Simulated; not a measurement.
# B₂HF (triplet): correlated methods under varied settings

What do other methods and options give for B₂HF (triplet) at this geometry, and how long do they take?

Program: an electronic-structure code, Gaussian basis. Level of theory: the settings change from run to run. These are calculated values, not measurements.

19 further runs of the same task are left out: 8 that didn't finish, 11 set aside as unsound or not needed.

## Step 1: The system

The geometry is a PBE0/def2-TZVP stationary point (not a proven minimum) of the parent state, kept for this charge and spin.

4 atoms, charge 0, spin multiplicity 3.

Atoms are counted from 1 here; the program's logs count them from 0.

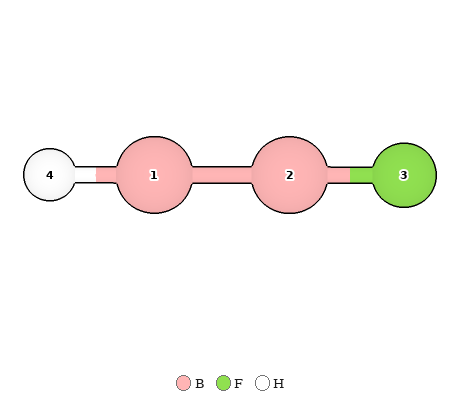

The geometry (boron pink, fluorine green, hydrogen white); atoms are numbered from 1 in the order of the file.

## Step 2: CCSD(T)/cc-pVDZ

in.yaml

```yaml
crystal:
  periodic: [false, false, false]
  atoms:
    - {symbol: B, position_ang: [0.000000, 0.000000, 0.785790]}
    - {symbol: B, position_ang: [0.000000, 0.000000, -0.729869]}
    - {symbol: F, position_ang: [0.000000, 0.000000, -2.014787]}
    - {symbol: H, position_ang: [0.000000, 0.000000, 1.958867]}
basis:
  gaussian: {orbitals: cc-pVDZ}
magnetization: {spin_polarized: false, initial_magnetization: 2}
hamiltonian: {xc: {name: PBE}}
correlation: {method: ccsd_t, electrons: valence}
accuracy: high
output: {forces: true}
```

On the command line:

```bash
$ dft run in.yaml --threads 1 --pin off --events-out ev --progress --plain --max-ram 2393MiB
```

The program printed:

```text
Functional definition: PBE
  name "PBE"
  cite "Perdew, Burke & Ernzerhof, Phys. Rev. Lett. 77, 3865 (1996) doi:10.1103/PhysRevLett.77.3865"
  parent pbe
  parameter kappa = 0.804
  parameter beta = 0.06672455060314922
  exchange = pbe_x(kappa = kappa, mu = beta*pi^2/3)
  correlation = pbe_c(beta = beta)
899 factors; integrals over basis functions are off by at most 3.7e-9 eV
mean field evaluation 1: about -4077.0736 eV, gradient 2.2e1 eV
mean field evaluation 2: about -4077.0705 eV, gradient 2.2e1 eV
mean field evaluation 4: about -4078.6262 eV, gradient 6.3e0 eV
mean field evaluation 8: about -4078.8091 eV, gradient 9.9e-2 eV
mean field evaluation 16: about -4078.8092 eV, gradient 2.2e-6 eV
mean field -4078.80915880 eV, -149.8934718696 hartree, gradient 2.0e-8 eV, S^2 2.000000; 0 other end points of the search recorded, 0 dependent functions left out
mean field evaluation 32: about -4063.8832 eV, gradient 2.1e-3 eV
3 core orbitals not correlated: weight in the atoms' cores, before any rotation towards them, 1.000 or more for the frozen orbitals, at most 0.000 for the correlated occupied ones
reference -4063.18680843 eV, -149.3193610828 hartree; 8, 6 occupied and 36, 38 virtual orbitals, 899 factors
second order -9.00587449 eV of doubles, -0.48956388 eV of singles
cycle   1  -9.29950988 eV  change    1.7e-1 eV  update   9.5e-2
cycle   2  -9.58246949 eV  change   -2.8e-1 eV  update   4.1e-2
cycle   3  -9.65764832 eV  change   -7.5e-2 eV  update   9.0e-3
cycle   4  -9.66050769 eV  change   -2.9e-3 eV  update   2.5e-3
cycle   5  -9.66037816 eV  change    1.3e-4 eV  update   1.0e-3
cycle   6  -9.66043917 eV  change   -6.1e-5 eV  update   3.9e-4
cycle   7  -9.66038604 eV  change    5.3e-5 eV  update   1.4e-4
cycle   8  -9.66040681 eV  change   -2.1e-5 eV  update   5.0e-5
cycle   9  -9.66042975 eV  change   -2.3e-5 eV  update   1.4e-5
cycle  10  -9.66042720 eV  change    2.6e-6 eV  update   4.2e-6
cycle  11  -9.66042793 eV  change   -7.3e-7 eV  update   1.3e-6
cycle  12  -9.66042847 eV  change   -5.4e-7 eV  update   4.1e-7
cycle  13  -9.66042864 eV  change   -1.7e-7 eV  update   1.5e-7
cycle  14  -9.66042865 eV  change   -1.6e-8 eV  update   5.4e-8
cycle  15  -9.66042866 eV  change   -7.0e-9 eV  update   2.5e-8
cycle  16  -9.66042813 eV  change    5.3e-7 eV  update   9.1e-8
cycle  17  -9.66042817 eV  change   -3.6e-8 eV  update   2.7e-8
cycle  18  -9.66042815 eV  change    1.9e-8 eV  update   8.7e-9
cycle  19  -9.66042815 eV  change   -3.2e-9 eV  update   3.0e-9
cycle  20  -9.66042815 eV  change   6.6e-10 eV  update   1.0e-9
perturbative correction -0.27079782 eV, -0.0099516363 hartree
the calculation of the forces begins
Total energy: -4073.11803440 eV, -149.6843269057 hartree
Atom 0 at     0.000000     0.000000     0.785790 Å, force    -0.000000    -0.000000    -0.028436 eV/Å
Atom 1 at     0.000000     0.000000    -0.729869 Å, force    -0.000000     0.000000     0.778437 eV/Å
Atom 2 at     0.000000     0.000000    -2.014787 Å, force     0.000000     0.000000    -1.186858 eV/Å
Atom 3 at     0.000000     0.000000     1.958867 Å, force    -0.000000     0.000000     0.436857 eV/Å
Dipole moment:     0.000000     0.000000    -0.111412 e Å
```

It took 51 s on 1 thread of Intel Xeon at 2.50GHz, shared host.

From the report: correlation -9.9312 eV; T1 0.019; largest double amplitude 0.07. The orbitals are Kohn-Sham ones, so correlation energy and T1 don't compare with those on Hartree-Fock orbitals.

## Step 3: HF/STO-3G

in.yaml

```yaml
crystal:
  periodic: [false, false, false]
  atoms:
    - {symbol: B, position_ang: [0.000000, 0.000000, 0.785790]}
    - {symbol: B, position_ang: [0.000000, 0.000000, -0.729869]}
    - {symbol: F, position_ang: [0.000000, 0.000000, -2.014787]}
    - {symbol: H, position_ang: [0.000000, 0.000000, 1.958867]}
basis:
  gaussian: {orbitals: STO-3G}
magnetization: {spin_polarized: true, initial_magnetization: 2}
hamiltonian: {xc: hf, pseudopotentials: {relativity: scalar}}
scf: {lower_state_search: off}
output: {orbitals: {seedname: orbitals}}
```

Launched as before.

The program printed:

```text
Functional definition: HF
  name "HF"
  cite "Fock, Z. Phys. 61, 126 (1930) doi:10.1007/BF01340294"
  parent pbe
  exchange = exact_x
  correlation = 0
these checks for a lower state are left out or cut short: stability, starts, cluster_reference, orbital_swaps, neighbouring_geometries, increment
211 factors; integrals over basis functions are off by at most 2.1e-4 eV
mean field evaluation 1: about -4008.2264 eV, gradient 1.2e1 eV
mean field evaluation 2: about -4008.2568 eV, gradient 1.2e1 eV
mean field evaluation 4: about -4009.3848 eV, gradient 1.4e0 eV
mean field evaluation 8: about -4009.4121 eV, gradient 1.2e-2 eV
mean field -4009.41207559 eV, -147.3431761008 hartree, gradient 2.8e-6 eV, S^2 2.012272; 0 other end points of the search recorded, 0 dependent functions left out
reference -4009.41207559 eV, -147.3431761008 hartree; 11, 9 occupied and 5, 7 virtual orbitals, 211 factors
Total energy: -4009.41207559 eV, -147.3431761008 hartree
Relativity: scalar
Checks for a lower state left out: stability, starts, cluster_reference, orbital_swaps, neighbouring_geometries, increment
```

It took 0.44 s on 1 thread of Intel Xeon at 2.50GHz, shared host.

From the report: ⟨S²⟩ of the determinant 2.012 (pure triplet: 2.00).

## Step 4: MP2 on UHF/cc-pVDZ

Edit in.yaml of step 3 so:

```diff
@@ -8,6 +8,5 @@
 basis:
-  gaussian: {orbitals: STO-3G}
+  gaussian: {orbitals: cc-pVDZ}
 magnetization: {spin_polarized: true, initial_magnetization: 2}
-hamiltonian: {xc: hf, pseudopotentials: {relativity: scalar}}
-scf: {lower_state_search: off}
-output: {orbitals: {seedname: orbitals}}
+correlation: {method: mp2, electrons: all}
+accuracy: high
```

Launched as before.

The program printed:

```text
Functional definition: HF
  name "HF"
  cite "Fock, Z. Phys. 61, 126 (1930) doi:10.1007/BF01340294"
  parent pbe
  exchange = exact_x
  correlation = 0
899 factors; integrals over basis functions are off by at most 3.7e-9 eV
mean field evaluation 1: about -4062.5129 eV, gradient 1.4e1 eV
mean field evaluation 2: about -4062.6151 eV, gradient 1.4e1 eV
mean field evaluation 4: about -4063.8346 eV, gradient 2.4e0 eV
mean field evaluation 8: about -4063.8814 eV, gradient 3.4e-1 eV
mean field evaluation 16: about -4063.8832 eV, gradient 1.9e-6 eV
mean field -4063.88321469 eV, -149.3449535407 hartree, gradient 5.6e-8 eV, S^2 2.011695; 0 other end points of the search recorded, 0 dependent functions left out
reference -4063.88321469 eV, -149.3449535407 hartree; 11, 9 occupied and 36, 38 virtual orbitals, 899 factors
second order -8.60364055 eV of doubles, -0.00000000 eV of singles
Total energy: -4072.48685523 eV, -149.6611314991 hartree
```

Run time: 3.1 s. Hardware: 1 thread of Intel Xeon at 2.50GHz, shared host.

From the report: ⟨S²⟩ of the determinant 2.012 (pure triplet: 2.00).

## Step 5: CCSD(T)/cc-pVDZ

Edit in.yaml of step 4 so:

```diff
@@ -10,3 +10,4 @@
 magnetization: {spin_polarized: true, initial_magnetization: 2}
-correlation: {method: mp2, electrons: all}
-accuracy: high
+hamiltonian: {xc: {name: r2SCAN}}
+correlation: {method: ccsd_t, electrons: outside_noble_gas, diis_vectors: 1}
+scf: {lower_state_search: off}
```

Same command.

The program printed:

```text
Functional definition: r2SCAN
  name "r2SCAN"
  cite "Furness, Kaplan, Ning, Perdew & Sun, J. Phys. Chem. Lett. 11, 8208 (2020) doi:10.1021/acs.jpclett.0c02405"
  cite "Furness, Kaplan, Ning, Perdew & Sun, J. Phys. Chem. Lett. 11, 9248 (2020) doi:10.1021/acs.jpclett.0c03077"
  parent r2scan
  parameter k0 = 0.174
  parameter k1 = 0.065
  parameter a1 = 4.9479
  exchange = r2scan_x(k0 = k0, k1 = k1, a1 = a1)
  correlation = r2scan_c
these checks for a lower state are left out or cut short: stability, starts, cluster_reference, orbital_swaps, neighbouring_geometries, increment
435 factors; integrals over basis functions are off by at most 1.3e-3 eV
mean field evaluation 1: about -4080.3376 eV, gradient 1.5e1 eV
mean field evaluation 2: about -4080.3379 eV, gradient 1.5e1 eV
mean field evaluation 4: about -4081.6550 eV, gradient 3.4e0 eV
mean field evaluation 8: about -4081.7291 eV, gradient 2.6e-1 eV
mean field evaluation 16: about -4081.7295 eV, gradient 2.9e-5 eV
mean field -4081.72946124 eV, -150.0007910051 hartree, gradient 5.7e-6 eV, S^2 2.010315; 0 other end points of the search recorded, 0 dependent functions left out
3 core orbitals not correlated: weight in the atoms' cores, before any rotation towards them, 1.000 or more for the frozen orbitals, at most 0.000 for the correlated occupied ones
reference -4063.48275595 eV, -149.3302369536 hartree; 8, 6 occupied and 36, 38 virtual orbitals, 435 factors
second order -8.86074274 eV of doubles, -0.28618683 eV of singles
cycle   1  -9.06489568 eV  change    7.1e-2 eV  update   9.0e-2
cycle   2  -9.32773267 eV  change   -2.6e-1 eV  update   3.7e-2
cycle   3  -9.37234465 eV  change   -4.5e-2 eV  update   1.0e-2
cycle   4  -9.40186115 eV  change   -3.0e-2 eV  update   4.5e-3
cycle   5  -9.40160466 eV  change    2.6e-4 eV  update   2.1e-3
cycle   6  -9.40454991 eV  change   -2.9e-3 eV  update   1.1e-3
cycle   7  -9.40415068 eV  change    4.0e-4 eV  update   6.1e-4
cycle   8  -9.40499917 eV  change   -8.5e-4 eV  update   3.6e-4
cycle   9  -9.40471571 eV  change    2.8e-4 eV  update   2.0e-4
cycle  10  -9.40501379 eV  change   -3.0e-4 eV  update   9.8e-5
cycle  11  -9.40495131 eV  change    6.2e-5 eV  update   5.8e-5
cycle  12  -9.40501242 eV  change   -6.1e-5 eV  update   3.4e-5
cycle  13  -9.40498644 eV  change    2.6e-5 eV  update   2.0e-5
cycle  14  -9.40501547 eV  change   -2.9e-5 eV  update   9.3e-6
cycle  15  -9.40500862 eV  change    6.9e-6 eV  update   5.6e-6
perturbative correction -0.25827145 eV, -0.0094913008 hartree
Total energy: -4073.14603602 eV, -149.6853559462 hartree
Checks for a lower state left out: stability, starts, cluster_reference, orbital_swaps, neighbouring_geometries, increment
```

It took 7.5 s on 1 thread of Intel Xeon at 2.50GHz, shared host.

From the report: ⟨S²⟩ of the determinant 2.010 (pure triplet: 2.00); correlation -9.6633 eV; T1 0.012; largest double amplitude 0.07. The orbitals are Kohn-Sham ones, so correlation energy and T1 don't compare with those on Hartree-Fock orbitals.

## Step 6: The runs in one table

Where basis and cores are those of an earlier UCCSDT(Q)/cc-pVDZ run (-4073.2219 eV), and the state is the same kind, the miss against it is given.

| level | correlated | functions | energy (eV) | from UCCSDT(Q) (meV) | time |
| --- | --- | --- | --- | --- | --- |
| CCSD(T)/cc-pVDZ (on PBE orbitals) | valence | 47 | -4073.1180 | 103.9 | 51 s |
| HF/STO-3G (relativity set) |  | 16 | -4009.4121 |  | 0.44 s |
| MP2 on UHF/cc-pVDZ | all | 47 | -4072.4869 |  | 3.1 s |
| CCSD(T)/cc-pVDZ (on r2SCAN orbitals) | outside noble gas | 47 | -4073.1460 | 75.9 | 7.5 s |

## Step 7: Outcome

```
quantity                                    value
    runs                                        4
quickest       HF/STO-3G (relativity set), 0.44 s
 slowest  CCSD(T)/cc-pVDZ (on PBE orbitals), 51 s
```

In words: Total energies in different bases, with other cores or another treatment of relativity can't be set against each other. CCSD(T)/cc-pVDZ (on PBE orbitals) took 116 times as long as HF/STO-3G (relativity set); the jobs differ in more than the method. Among the correlated runs with a miss given, it spans +76 to +104 meV. Cores frozen from Kohn-Sham orbitals shift the total energy.
